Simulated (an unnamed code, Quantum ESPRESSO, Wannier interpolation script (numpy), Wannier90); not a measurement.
## Cr: spin Hall conductivity from Wannier functions

How well does Cr turn a charge current into a spin current?

Program: the unnamed code. Level of theory: PBE, plane waves, spinors with spin–orbit coupling; Wannier interpolation. Results are calculated unless marked as measured.

**1. The structure**

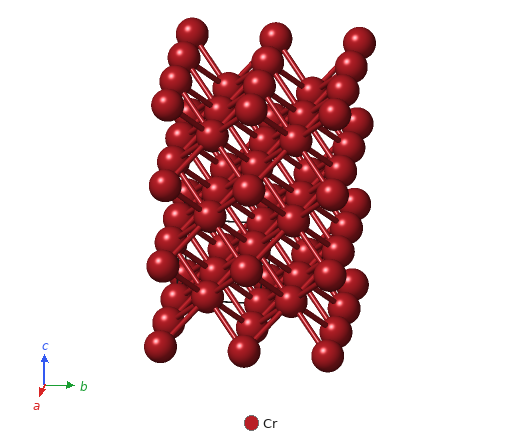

The cell as given, slightly off an axis (chromium red). 3×2×3 cells are drawn. Some periodic images of atoms are drawn too.

Structure file:

```cif
data_structure
_symmetry_space_group_name_H-M 'P 1'
_symmetry_Int_Tables_number 1
_cell_length_a 2.9689
_cell_length_b 2.9689
_cell_length_c 2.9689
_cell_angle_alpha 90.000
_cell_angle_beta 90.000
_cell_angle_gamma 90.000
_cell_volume 26.17
loop_
_atom_site_label
_atom_site_type_symbol
_atom_site_fract_x
_atom_site_fract_y
_atom_site_fract_z
_atom_site_occupancy
Cr1 Cr 0.00000 0.00000 0.00000 1
Cr2 Cr 0.50000 0.50000 0.50000 1
```

The cell is taken from the Materials Project. 

**2. SCF on spinors**

Without spin–orbit coupling the anomalous Hall conductivity of a collinear magnet vanishes, so the run uses two-component states. It also sets the energy scale for the windows of the Wannier step. With the coupling on, the direction of the moments lowers the symmetry and decides which components may be finite. A path through the zone is solved too, as a test for the model.

Starting order: parallel moments, majority spin along (0.00, 0.00, 1.00).

Contents of input.yaml:

```yaml
crystal:
  lattice:
    - [2.9688993551, 0.0, 0.0]
    - [0.0, 2.9688993551, 0.0]
    - [0.0, 0.0, 2.9688993551]
  atoms:
    - { symbol: Cr, position: [0.0, 0.0, 0.0], spin: 2.5, spin_axis: [0.0, 0.0, 1.0] }
    - { symbol: Cr, position: [0.5, 0.5, 0.5], spin: 2.5, spin_axis: [0.0, 0.0, 1.0] }
kpoints:
  mp_grid: { grid: [7, 7, 7] }
  band_path:
    path:
      - [0.0, 0.0, 0.0]
      - [0.0, 1.0, 0.0]
      - [0.5, 0.5, 0.0]
      - [0.0, 0.0, 0.0]
      - [0.5, 0.5, 0.5]
      - [0.0, 1.0, 0.0]
    npoints: 15
scf:
  occupations: { method: fermi_dirac, width: 0.05 }
  n_extra_bands: 26
  max_iter: 120
hamiltonian:
  xc: pbe
  pseudopotentials: { kind: nc_fr }
magnetization:
  noncollinear: true
  spin_orbit: true
basis:
  ecutwfc: 1020.0
output:
  write_bands: true
  eigenvalues: true
checkpoint:
  write: ck
```

The run is started by

```sh
> dft run input.yaml --threads 2 --pin off --max-ram 6144MiB --backend cpu --events-out ev --progress --plain --runs-dir out
```

Numbers of over 12 decimals in the logs are rounded to 6 here.

Log:

```text
Warning: basis.ecutwfc = 1020 eV is below the records' recommended 1278.935154 eV, and the density's cutoff is lower with it unless basis.ecutrho_ratio is high enough to keep the records' density cutoff: compare with a run at a higher cutoff
scf.n_extra_bands = 26 over 28 filled bands (N_el = 28.0): the run solves 54 bands
Engine: dft, aarch64-unknown-linux-gnu
Pseudopotentials: kind: nc_fr
Pseudopotential: Cr, nc_fr, valence charge 14, recommended cutoff 1278.935154 eV (normal), Cr.nc_fr.paw (PseudoDojo's, or run here from an input of PseudoDojo's: the run reads no file of this project's for it)
Functional definition: PBE
  parameter kappa = 0.804
  parameter beta = 0.066725
  exchange = pbe_x(kappa = kappa, mu = beta*pi^2/3)
  correlation = pbe_c(beta = beta)
Crystal: 2 atoms, lattice volume = 26.169 Å³
Basis set: ecut = 1020 eV, 1935 PW (Γ)
Bands: 54, of which v1, the nominal top of the filled ones, is band 28 counted from 1 (27 counted from 0)
Symmetry: 16 space group operations + 16 with time reversal
Magnetic group: BNS 139.537 (UNI 1197), of the structure as read, at distance tolerance 3.0e-5 Å
k-points: 40 of 343 (time reversal used)
Projection manifold: j_resolved (fully-relativistic pseudo-atomic orbitals)
Non-local potential: Cr, projectors of the file, l = 0: 2, l = 1: 4, l = 2: 4
Initial density: superposition of atomic densities (chi_scale 0.1, normalization cell)
Starting moments: Σ|m| = 5 μB on 2 of 2 sites
Initial wavefunctions: pseudopotential atomic-orbital guess
Functional: x = pbe(κ = 0.804, μ = 0.219515), c = pbe(β = 0.066725)
SCF iter   1: F=—  HF=-4844.305901 eV  |F-HF|=—  |Δ(HF+E_count)|=         —  Δρ=3.31e-1  dr2=1.14e1  dr2_m=6.58e0  ethr=3.10e-3  |M|=1.52e0 ∫|m|=1.56e0 μB  |m|>n=0.0e0 m-floor=0.0e0 τ_xc=0.0e0 mc-row=0.0e0  β_m=0.30  ⟨swp⟩=7.2  Hψ=11489  notcnv=0  defer=405
preconditioner: auto → none  [metal: Δε(μ)=0.032 eV  Ē_g=11.865 eV  σ=0.050 eV  W_gap=0.16  n_scr=6 (ndim 8)  ℏωp=25.1 eV  f_vac=0.000  D(μ)=2.37/eV (n_scr^D=26)  sad-step TF]
SCF iter   2: F=—  HF=-4842.688838 eV  |F-HF|=—  |Δ(HF+E_count)|=    1.62e0  Δρ=2.45e-1  dr2=3.78e0  dr2_m=3.60e0  ethr=3.10e-3  |M|=1.30e0 ∫|m|=1.38e0 μB  |m|>n=0.0e0 m-floor=0.0e0 τ_xc=2.0e-3 mc-row=0.0e0  β_m=0.30  ⟨swp⟩=3.4  Hψ=4189  notcnv=0  defer=590
SCF iter   3: F=—  HF=-4842.148661 eV  |F-HF|=—  |Δ(HF+E_count)|=   5.40e-1  Δρ=1.64e-1  dr2=1.70e-1  dr2_m=1.61e0  ethr=3.10e-3  |M|=1.37e0 ∫|m|=1.40e0 μB  |m|>n=0.0e0 m-floor=0.0e0 τ_xc=3.4e-3 mc-row=0.0e0  β_m=0.30  ⟨swp⟩=3.1  Hψ=3867  notcnv=0  defer=586
SCF iter   4: F=—  HF=-4842.411497 eV  |F-HF|=—  |Δ(HF+E_count)|=   2.63e-1  Δρ=1.52e-1  dr2=3.79e-1  dr2_m=1.39e0  ethr=6.09e-4  |M|=9.40e-1 ∫|m|=1.01e0 μB  |m|>n=0.0e0 m-floor=0.0e0 τ_xc=4.5e-3 mc-row=0.0e0  β_m=0.30  ⟨swp⟩=2.0  Hψ=4096  notcnv=0  defer=586
SCF iter   5: F=—  HF=-4842.481639 eV  |F-HF|=—  |Δ(HF+E_count)|=   7.01e-2  Δρ=1.22e-1  dr2=3.55e-3  dr2_m=8.97e-1  ethr=6.09e-4  |M|=7.46e-1 ∫|m|=8.29e-1 μB  |m|>n=0.0e0 m-floor=0.0e0 τ_xc=4.5e-3 mc-row=0.0e0  β_m=0.30  ⟨swp⟩=3.1  Hψ=3293  notcnv=0  defer=586
SCF iter   6: F=—  HF=-4842.597463 eV  |F-HF|=—  |Δ(HF+E_count)|=   1.16e-1  Δρ=1.05e-1  dr2=2.44e-3  dr2_m=6.58e-1  ethr=1.27e-5  |M|=5.33e-1 ∫|m|=6.29e-1 μB  |m|>n=0.0e0 m-floor=0.0e0 τ_xc=4.2e-3 mc-row=0.0e0  β_m=0.30  ⟨swp⟩=2.0  Hψ=3512  notcnv=0  defer=586
SCF iter   7: F=—  HF=-4842.683160 eV  |F-HF|=—  |Δ(HF+E_count)|=   8.57e-2  Δρ=8.24e-2  dr2=8.79e-3  dr2_m=4.07e-1  ethr=8.73e-6  |M|=4.47e-1 ∫|m|=5.31e-1 μB  |m|>n=0.0e0 m-floor=0.0e0 τ_xc=3.5e-3 mc-row=0.0e0  β_m=0.30  ⟨swp⟩=2.9  Hψ=3390  notcnv=0  defer=586
SCF iter   8: F=—  HF=-4842.732523 eV  |F-HF|=—  |Δ(HF+E_count)|=   4.94e-2  Δρ=6.40e-2  dr2=4.98e-4  dr2_m=2.46e-1  ethr=8.73e-6  |M|=3.93e-1 ∫|m|=4.66e-1 μB  |m|>n=0.0e0 m-floor=0.0e0 τ_xc=2.8e-3 mc-row=0.0e0  β_m=0.30  ⟨swp⟩=2.6  Hψ=3120  notcnv=0  defer=586
SCF iter   9: F=—  HF=-4842.763024 eV  |F-HF|=—  |Δ(HF+E_count)|=   3.05e-2  Δρ=5.02e-2  dr2=1.11e-4  dr2_m=1.51e-1  ethr=1.78e-6  |M|=3.46e-1 ∫|m|=4.10e-1 μB  |m|>n=0.0e0 m-floor=0.0e0 τ_xc=2.2e-3 mc-row=0.0e0  β_m=0.30  ⟨swp⟩=2.6  Hψ=3475  notcnv=0  defer=566
Mixer restart at iter 9: flushing history
spin-set hold released at iteration 9 (site moments contracting): the magnetisation degrees of freedom join the quasi-Newton model from the next iteration; the mixer history was flushed
SCF iter  10: F=—  HF=-4842.782142 eV  |F-HF|=—  |Δ(HF+E_count)|=   1.91e-2  Δρ=4.02e-2  dr2=2.52e-5  dr2_m=9.68e-2  ethr=3.96e-7  |M|=3.03e-1 ∫|m|=3.58e-1 μB  |m|>n=0.0e0 m-floor=0.0e0 τ_xc=1.7e-3 mc-row=0.0e0  β_m=0.54  ⟨swp⟩=3.0  Hψ=3021  notcnv=0  defer=566
SCF iter  11: F=—  HF=-4842.816400 eV  |F-HF|=—  |Δ(HF+E_count)|=   3.43e-2  Δρ=8.78e-3  dr2=1.66e-4  dr2_m=4.63e-3  ethr=9.01e-8  |M|=1.43e-1 ∫|m|=1.61e-1 μB  |m|>n=0.0e0 m-floor=0.0e0 τ_xc=3.1e-4 mc-row=0.0e0  β_m=0.72  ⟨swp⟩=3.7  Hψ=4593  notcnv=0  defer=566
SCF iter  12: F=—  HF=-4842.819153 eV  |F-HF|=—  |Δ(HF+E_count)|=   2.75e-3  Δρ=3.26e-3  dr2=3.67e-4  dr2_m=6.40e-4  ethr=9.01e-8  |M|=6.84e-2 ∫|m|=7.52e-2 μB  |m|>n=0.0e0 m-floor=0.0e0 τ_xc=6.7e-5 mc-row=0.0e0  β_m=0.68  ⟨swp⟩=3.2  Hψ=4378  notcnv=0  defer=538
SCF iter  13: F=—  HF=-4842.819411 eV  |F-HF|=—  |Δ(HF+E_count)|=   2.58e-4  Δρ=2.16e-3  dr2=5.45e-5  dr2_m=2.81e-4  ethr=9.01e-8  |M|=4.67e-2 ∫|m|=5.11e-2 μB  |m|>n=0.0e0 m-floor=0.0e0 τ_xc=3.1e-5 mc-row=0.0e0  β_m=0.79  ⟨swp⟩=3.0  Hψ=3267  notcnv=0  defer=538
SCF iter  14: F=—  HF=-4842.819680 eV  |F-HF|=—  |Δ(HF+E_count)|=   2.69e-4  Δρ=5.81e-4  dr2=1.59e-7  dr2_m=2.03e-5  ethr=9.01e-8  |M|=7.29e-3 ∫|m|=9.05e-3 μB  |m|>n=0.0e0 m-floor=0.0e0 τ_xc=9.5e-7 mc-row=0.0e0  β_m=0.89  ⟨swp⟩=3.2  Hψ=3257  notcnv=0  defer=538
SCF iter  15: F=—  HF=-4842.819693 eV  |F-HF|=—  |Δ(HF+E_count)|=   1.33e-5  Δρ=1.79e-4  dr2=7.12e-8  dr2_m=1.93e-6  ethr=3.57e-10  |M|=2.77e-3 ∫|m|=3.19e-3 μB  |m|>n=0.0e0 m-floor=0.0e0 τ_xc=1.0e-7 mc-row=0.0e0  β_m=0.95  ⟨swp⟩=12.3  Hψ=12621  notcnv=0
SCF iter  16: F=—  HF=-4842.819694 eV  |F-HF|=—  |Δ(HF+E_count)|=   1.43e-6  Δρ=4.00e-5  dr2=7.56e-8  dr2_m=9.60e-8  ethr=2.54e-10  |M|=8.08e-4 ∫|m|=8.58e-4 μB  |m|>n=0.0e0 m-floor=0.0e0 τ_xc=5.2e-9 mc-row=0.0e0  β_m=0.82  ⟨swp⟩=4.0  Hψ=6991  notcnv=0
SCF iter  17: F=—  HF=-4842.819695 eV  |F-HF|=—  |Δ(HF+E_count)|=   4.06e-8  Δρ=1.57e-5  dr2=7.36e-10  dr2_m=1.48e-8  ethr=2.54e-10  |M|=3.59e-4 ∫|m|=3.66e-4 μB  |m|>n=0.0e0 m-floor=0.0e0 τ_xc=4.9e-10 mc-row=0.0e0  β_m=0.91  ⟨swp⟩=2.0  Hψ=3452  notcnv=0
SCF iter  18: F=—  HF=-4842.819695 eV  |F-HF|=—  |Δ(HF+E_count)|=   1.55e-8  Δρ=2.21e-6  dr2=1.11e-11  dr2_m=2.96e-10  ethr=2.63e-12  |M|=4.32e-5 ∫|m|=4.34e-5 μB  |m|>n=0.0e0 m-floor=0.0e0 τ_xc=6.0e-11 mc-row=0.0e0  β_m=0.96  ⟨swp⟩=3.0  Hψ=4586  notcnv=0
SCF iter  19: F=-4842.819695 eV  HF=-4842.819695 eV  |F-HF|=7.28e-12  |Δ(HF+E_count)|=  2.20e-10  Δρ=6.64e-7  dr2=5.53e-13  dr2_m=2.76e-11  ethr=1.00e-12  |M|=1.42e-5 ∫|m|=1.47e-5 μB  |m|>n=0.0e0 m-floor=0.0e0 τ_xc=3.5e-12 mc-row=0.0e0  ⟨swp⟩=2.0  Hψ=3434  notcnv=0
WARN: the starting moments were not kept: the SCF closed with an absolute magnetisation of 1.4e-5 μB, where they sum to 5 μB in size (2 sites). That is at most 0.1 of that sum. Measured as dr2_m measures the in/out step, that magnetisation stands 1.1e-10 eV from none, at or under the dr2_threshold of 1.0e-7 eV: it is no larger than a step whose dr2_m would equal this threshold. The system may hold no moment; this SCF [...]
SCF 1 converged in 19 iterations: F = -4842.819695 eV  dr2 = 5.53e-13
NSCF: frozen V_eff on 76 k-points
SCF converged after 19 iterations
Magnetization: |M| = 0.0000 μB,  M = (-0.0000, -0.0000, -0.0000) μB
Absolute magnetization: 0.0000 μB (∫|m|)
  site 0: m = (-0.0000, +0.0000, -0.0000) μB, |m| = 0.0000 μB  (R = 1.06 Å)
  site 1: m = (-0.0000, +0.0000, -0.0000) μB, |m| = 0.0000 μB  (R = 1.06 Å)
Free energy (F): -4842.819695 eV
Harris-Foulkes:  -4842.819695 eV  (|F-HF|=7.28e-12)
Internal energy: -4842.799628 eV  (E = F + TS)
E sigma→0 (E₀):  -4842.809661 eV
Entropy (-TS):   -0.020066 eV (-10.033 meV/atom)
Fermi energy:    17.045728 eV
--- Per-component energies (eV) ---
  E_band       = -355.928997
  E_kinetic    = 2080.194598
  E_local      = -3445.466429  (includes V_loc(G=0)·N_el)
  E_nonlocal   = -342.462274
  E_hartree    = 1038.721964
  E_xc         = -714.215983
  E_vxc        = -725.638858  (∫ρ·V_xc dr)
  E_ewald      = -3459.571505
  E_smearing   = -0.020066  (= −TS)
  E_closure    = 0.000000  (closes the sum)
  Σ components = -4842.819695   (vs F -4842.819695, Δ=0.00e0)
--- Band table (eV; the first three rows and the last of 40) ---
  k-point 0: bands = [... 24 lower, 16.2128, 16.2128, 16.2656, 16.2656, 17.9928, 17.9928, 17.9929, 17.9929, ... 22 higher]
  k-point 1: bands = [... 24 lower, 16.2315, 16.2315, 16.3654, 16.3654, 17.7374, 17.7374, 18.0923, 18.0923, ... 22 higher]
  k-point 2: bands = [... 24 lower, 16.2572, 16.2572, 16.7295, 16.7295, 17.0342, 17.0342, 17.7138, 17.7138, ... 22 higher]
  k-point 39: bands = [... 24 lower, 15.1006, 15.1006, 15.1007, 15.1007, 18.2730, 18.2730, 18.2750, 18.2750, ... 22 higher]
```

It took 59 s on 2 threads of Arm Neoverse V1, shared host; peak memory 0.58 GiB.

Reading the cycles: dr2 is the Hartree energy of the density residual (eV), the measure of convergence; HF is the Harris–Foulkes estimate of the energy, which meets the free energy F at convergence.

Numbers from this step:

```
Fermi energy  : 17.05 eV
magnetization : 0 μB
```

The spin moment about the atom, smooth weight 0.5 Å wide vanishes on all atoms.

The moments are lost.

The cutoff lies under the one recommended for these potentials, to save time; total energies need not be converged at it.

**3. Overlaps and projections**

Hall sums need up to millions of k-points, far too many to solve directly. Wannier functions carry the Hamiltonian from a coarse mesh to any point. States in the frozen window are kept exactly on the mesh, and the wide outer window gives the s and p orbitals states to project on.

Trial orbitals: Cr 4s, Cr 4p and Cr 3d (36 spinor functions). The windows are counted from the Fermi energy of the run before: outer to 44.8 eV above it, frozen to 3.0 eV.

input.yaml, the sections that differ from step 2:

```yaml
kpoints:
  mp_grid: { grid: [7, 7, 7] }
checkpoint:
  read: ck
  post_process_only: true
output:
  wannier:
    kmesh: [5, 5, 5]
    projections:
      - { species: Cr, l: s, shell: 4 }
      - { species: Cr, l: p, shell: 4 }
      - { species: Cr, l: d, shell: 3 }
    seedname: w
    disentanglement: { window: [9.36, 61.85], frozen_window: [9.36, 20.05] }
# crystal, scf, hamiltonian, magnetization, basis: as in step 2
```

Log:

```text
[...]
Cr: the file doesn't list 4p, so it is added from the neutral free atom
[...]
Crystal: 2 atoms, lattice volume = 26.169 Å³
Basis set: ecut = 1020 eV, 1935 PW (Γ)
Bands: 54, of which v1, the nominal top of the filled ones, is band 28 counted from 1 (27 counted from 0)
Symmetry: 16 space group operations + 16 with time reversal
[...]
k-points: 40 of 343 (time reversal used)
Projection manifold: j_resolved (fully-relativistic pseudo-atomic orbitals)
[...]
Stability of the state it starts from, as read at its close in the noncollinear treatment: not read negative (Ritz values of 1 − χ₀K, real part plus size of imaginary part, from 0.38 to 0.40, by its mixing steps under the symmetry group of the SCF that read it)
Starting moments: Σ|m| = 5 μB on 2 of 2 sites; this step starts from the density that it was given
[...]
NSCF: frozen V_eff on 40 k-points
SCF 1: post-processed at a frozen density
[...]
WARN: eigensolver did not converge (k=15): 2 band(s) unlocked after 20 sweeps at ethr=1.10e-12 eV (storage-precision floor; scheduled 1.00e-12 eV) (lowest unlocked band 52, counted from 0; max residual 3.42e-5 eV among the unlocked bands, 3.42e-5 eV over every band; other slots of this pass that fall short are told together in one closing line; warning suppressed until the next SCF loop or pass starts)
WARN: eigensolver did not converge in 5 slots of this pass, the one above among them; of largest residual over every band (k=20): 2 band(s) unlocked (lowest unlocked band 52, counted from 0; max residual 1.96e-1 eV among the unlocked bands, 1.96e-1 eV over every band); of lowest unlocked band (k=15): band 52
the Wannier pass solved 21 of the 125 points of its mesh, and has the states at the others by symmetry: states obtained by the crystal's operations at points that were solved too leave a residual of 8.10e-13 eV (read by the count's bands and the next), within 8.33e-6 eV
[...]
post-processed at a frozen density (a non-self-consistent diagonalisation pass)
Frozen density: held to its close (this run's Kohn–Sham map moves it by 1.009 times the closing residual that it is held to, a close tighter than 2.5e-8 e/Å³ being held as that figure; up to 4 times is held)
Magnetization: |M| = 0.0000 μB,  M = (+0.0000, -0.0000, -0.0000) μB
Absolute magnetization: 0.0000 μB (∫|m|)
  site 0: m = (-0.0000, +0.0000, -0.0000) μB, |m| = 0.0000 μB  (R = 1.06 Å)
  site 1: m = (-0.0000, +0.0000, -0.0000) μB, |m| = 0.0000 μB  (R = 1.06 Å)
Free energy (F): -4842.819695 eV
[...]
Internal energy: -4842.799628 eV  (E = F + TS)
E sigma→0 (E₀):  -4842.809661 eV
Entropy (-TS):   -0.020066 eV (-10.033 meV/atom)
Fermi energy:    17.045728 eV
[...]
--- Band table (eV; the first three rows and the last of 40) ---
  k-point 0: bands = [... 24 lower, 16.2128, 16.2128, 16.2656, 16.2656, 17.9928, 17.9928, 17.9929, 17.9929, ... 22 higher]
  k-point 1: bands = [... 24 lower, 16.2315, 16.2315, 16.3654, 16.3654, 17.7374, 17.7374, 18.0923, 18.0923, ... 22 higher]
  k-point 2: bands = [... 24 lower, 16.2572, 16.2572, 16.7295, 16.7295, 17.0342, 17.0342, 17.7138, 17.7138, ... 22 higher]
  k-point 39: bands = [... 24 lower, 15.1006, 15.1006, 15.1007, 15.1007, 18.2730, 18.2730, 18.2750, 18.2750, ... 22 higher]
```

Elapsed: 1.8 min, on 2 threads; peak memory 1.5 GiB; 3.6 min of CPU time.

The run warns that some states missed the solver's threshold; the test on the path below shows whether that reached the model.

The run wrote the overlaps, projections and energies for the next step.

(Part 1 of 2 ends here.)

[Logs and program files are shortened in this print: banners, set-up blocks, solver, clock and traceback lines can be left out without a mark of their own.]

[Logs are printed without paths, hosts, clocks, repeated set-up lines and the standing remarks that a program may print on its own settings, such as how far it seeks lower states.]

[Hosts, paths, dates, database ids (printed as entryN), source tags and the programs' standing remarks are cut or masked in the printed files.]

[Where a cell is said to come from a database of computed structures, the database is the Materials Project.]

[Lattice constants of own cells that a recipe calls measured were typed without a cited source.]

[This study's Quantum ESPRESSO runs used version 7.5.]
